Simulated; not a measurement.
## BeSe: single-point calculation

- system: BeSe (F-43m, 2 atoms in the cell)
- method: DFT, PBE, plane waves, PAW, no spin polarisation

The structure derives from an entry of the Crystallography Open Database. Figures and captions count atoms from 1; the log counts them from 0 in places.

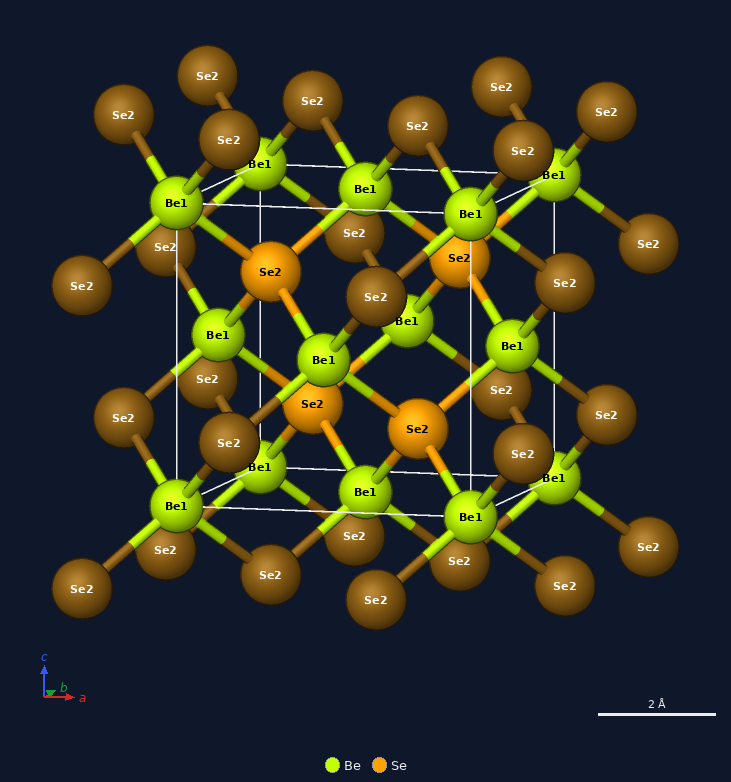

*The structure as given in the input (ball-and-stick view of the cell 4 times as large as that of the calculation, set on its symmetry axes, seen slightly off an axis; neighbours outside the cell are drawn fainter; atoms are numbered from 1 in the order of the input).*

Near neighbours in the crystal (not all of them lie inside the picture): Be has 4 Se at 2.27 Å; Se has 4 Be at 2.27 Å.

## Input file
```yaml
crystal:
  lattice:
    - [0.0, 2.6198665915, 2.6198665915]
    - [2.6198665915, 0.0, 2.6198665915]
    - [2.6198665915, 2.6198665915, 0.0]
  atoms:
    - { symbol: Be, position: [0.0, 0.0, 0.0] }
    - { symbol: Se, position: [0.25, 0.25, 0.25] }
basis:
  ecutwfc: 420
kpoints:
  mp_grid: { grid: [4, 4, 4] }
hamiltonian:
  xc: pbe
scf:
  occupations: { method: fixed }
output:
  forces: true
  stress: true
  eigenvalues: true
  write_density: true
  write_potential: true
  elf: true
  volumetric_format: npy
```

Hardware: 1 thread of AMD EPYC (Zen 3), 189 GiB of memory available, shared host.

Command:
```bash
dft run input.yaml --threads 1 --pin off --max-ram 2560MiB --backend cpu --events-out ev --progress --plain --runs-dir out
```

## Log
```
Engine: dft, x86_64-unknown-linux-gnu
Pseudopotentials: kind: paw
Pseudopotential: Be, paw, valence charge 2, recommended cutoff 420 eV (normal), Be.paw
Pseudopotential: Se, paw, valence charge 16, recommended cutoff 420 eV (normal), Se.paw
Functional definition: PBE
  parameter kappa = 0.804
  parameter beta = 0.06672455060314922
  exchange = pbe_x(kappa = kappa, mu = beta*pi^2/3)
  correlation = pbe_c(beta = beta)
Crystal: 2 atoms, lattice volume = 35.964 Å³
Basis set: ecut = 420 eV, 725 PW (Γ), exchange–correlation on 50×50×50 points (8 copies of the dense FFT grid, shifted against one another)
Bands: 13, of which v1, the nominal top of the filled ones, is band 9 counted from 1 (8 counted from 0)
Symmetry: 24 space group operations
Space group: F-43m (ITA 216), of the structure as read, at distance tolerance 3.3e-5 Å
k-points: 8 of 64 (time reversal used)
Non-local potential: Be, projectors of the file, l = 0: 2, l = 1: 2, l = 2: 1
Non-local potential: Se, projectors of the file, l = 0: 2, l = 1: 2, l = 2: 3, l = 3: 1
PAW form: soft (Blöchl's): semilocal exchange-correlation on the pseudo side does not see the compensation charge
PAW one-centre angular grid: Be, 110 points (default); XC on 64 Gauss nodes
PAW one-centre angular grid: Se, 590 points (default); XC on 64 Gauss nodes
Initial density: superposition of atomic densities (neutral atoms: chi_scale 0, normalization atom), corrected by the library's trained network
Initial wavefunctions: pseudopotential atomic-orbital guess
Functional: x = pbe(κ = 0.804, μ = 0.2195149727645171), c = pbe(β = 0.06672455060314922)
SCF iter   1: F=—  HF=-5563.368988 eV  |F-HF|=—  |Δ(HF+E_count)|=         —  Δρ=1.05e-3  dr2=5.34e-4  ethr=1.77e-3  ⟨swp⟩=4.9  Hψ=546  notcnv=0  defer=11
preconditioner: auto → none  [insulator: Δε(μ)=2.743 eV  Ē_g=11.735 eV  n_scr=14 (ndim 8)  ℏωp=17.5 eV  f_vac=0.012  ε∞_Penn≈3.2]
SCF iter   2: F=—  HF=-5563.368977 eV  |F-HF|=—  |Δ(HF+E_count)|=   1.04e-5  Δρ=4.86e-4  dr2=8.07e-5  ethr=2.97e-6  ⟨swp⟩=2.2  Hψ=241  notcnv=0  defer=12
SCF iter   3: F=—  HF=-5563.369002 eV  |F-HF|=—  |Δ(HF+E_count)|=   2.51e-5  Δρ=2.08e-4  dr2=1.37e-5  ethr=4.48e-7  ⟨swp⟩=2.4  Hψ=180  notcnv=0  defer=10
SCF iter   4: F=—  HF=-5563.369012 eV  |F-HF|=—  |Δ(HF+E_count)|=   9.12e-6  Δρ=7.28e-5  dr2=1.98e-6  ethr=7.61e-8  ⟨swp⟩=2.1  Hψ=124  notcnv=0  defer=13
SCF iter   5: F=—  HF=-5563.369013 eV  |F-HF|=—  |Δ(HF+E_count)|=   1.26e-6  Δρ=1.74e-5  dr2=1.28e-7  ethr=1.10e-8  ⟨swp⟩=2.0  Hψ=136  notcnv=0  defer=13
SCF iter   6: F=-5563.369013 eV  HF=-5563.369013 eV  |F-HF|=2.56e-9  |Δ(HF+E_count)|=   5.82e-8  Δρ=2.74e-6  dr2=3.41e-9  ethr=5.56e-10  ⟨swp⟩=9.1  Hψ=750  notcnv=0
SCF 1 converged in 6 iterations: F = -5563.369013 eV  dr2 = 3.41e-9
  greatest PAW one-centre occupation: 1.000 electrons in one spin orbital (limit 2), on the Se atom at site 1 (counted from 0), in its partial waves of l = 2
SCF converged after 6 iterations
Free energy (F): -5563.369013 eV
Harris-Foulkes:  -5563.369013 eV  (|F-HF|=2.56e-9)
Internal energy: -5563.369013 eV  (E = F + TS)
E sigma→0 (E₀):  -5563.369013 eV
Fermi energy:    6.294974 eV
--- Per-component energies (eV) ---
  E_band       = -392.970306
  E_kinetic    = 138.068320
  E_local      = -2574.969758  (includes V_loc(G=0)·N_el)
  E_nonlocal   = -591.978957
  E_hartree    = 1268.069033
  E_xc         = -123.581912
  E_vxc        = -118.527215  (∫ρ·V_xc dr)
  E_paw        = -1970.458120  (= ΣΔE_a)
  E_vpaw       = 218.298222  (= ΣTr[D̂ρ^β])
  E_aug_tail   = -0.000567  (compensation charges beyond the density's cutoff)
  E_ewald      = -1708.517053
  E_smearing   = -0.000000  (= −TS)
  E_closure    = -0.000000  (closes the sum)
  Σ components = -5563.369013   (vs F -5563.369013, Δ=0.00e0)
--- Forces (eV/Å), atoms counted from 1 ---
  atom   1  Be     0.00000000    -0.00000000    -0.00000000
  atom   2  Se    -0.00000000     0.00000000     0.00000000
  max |Σ_I F_I| component: 3.45e-16 eV/Å
--- Stress (GPa, compression-positive) ---
       -2.078113       0.000000      -0.000000
        0.000000      -2.078113       0.000000
       -0.000000       0.000000      -2.078113
  P = ⅓ Tr σ = -2.0781 GPa (-20.781 kbar)
--- Band table (eV; the first three rows and the last of 8) ---
  k-point 0: bands = ["-40.2747", "-40.2747", "-40.2747", "-40.2697", "-40.2697", "-7.1591", "6.2950", "6.2950", "6.2950", "10.2576", "11.3034", "11.3034", "11.3034"]
  k-point 1: bands = ["-40.2745", "-40.2744", "-40.2744", "-40.2696", "-40.2696", "-6.6380", "3.0744", "5.7190", "5.7190", "10.5921", "12.1509", "12.1509", "14.2658"]
  k-point 2: bands = ["-40.2742", "-40.2741", "-40.2741", "-40.2695", "-40.2695", "-5.9491", "0.9303", "5.2968", "5.2968", "10.4295", "12.2481", "12.2481", "16.1407"]
  k-point 7: bands = ["-40.2742", "-40.2741", "-40.2734", "-40.2698", "-40.2694", "-5.5087", "2.1006", "2.7688", "3.2518", "12.3830", "13.2226", "13.6625", "13.9957"]
```

## Results in brief

```tsv
quantity	value
outcome	converged
space group (tolerance 0.01 Å)	F-43m (216)
electrons treated	18
free energy	−5563.3690 eV
Fermi energy	6.295 eV
gap on the k-point mesh	2.73 eV
pressure	−2.08 GPa
largest force (length of the vector)	under 0.001 eV/Å
wall time	1.7 s
peak memory	0.29 GiB
```

## Remarks

Settings chosen away from the usual ones: volume x 1.03. These settings are looser than, or depart from, a standard set-up, so the numbers are not reference values for this system.
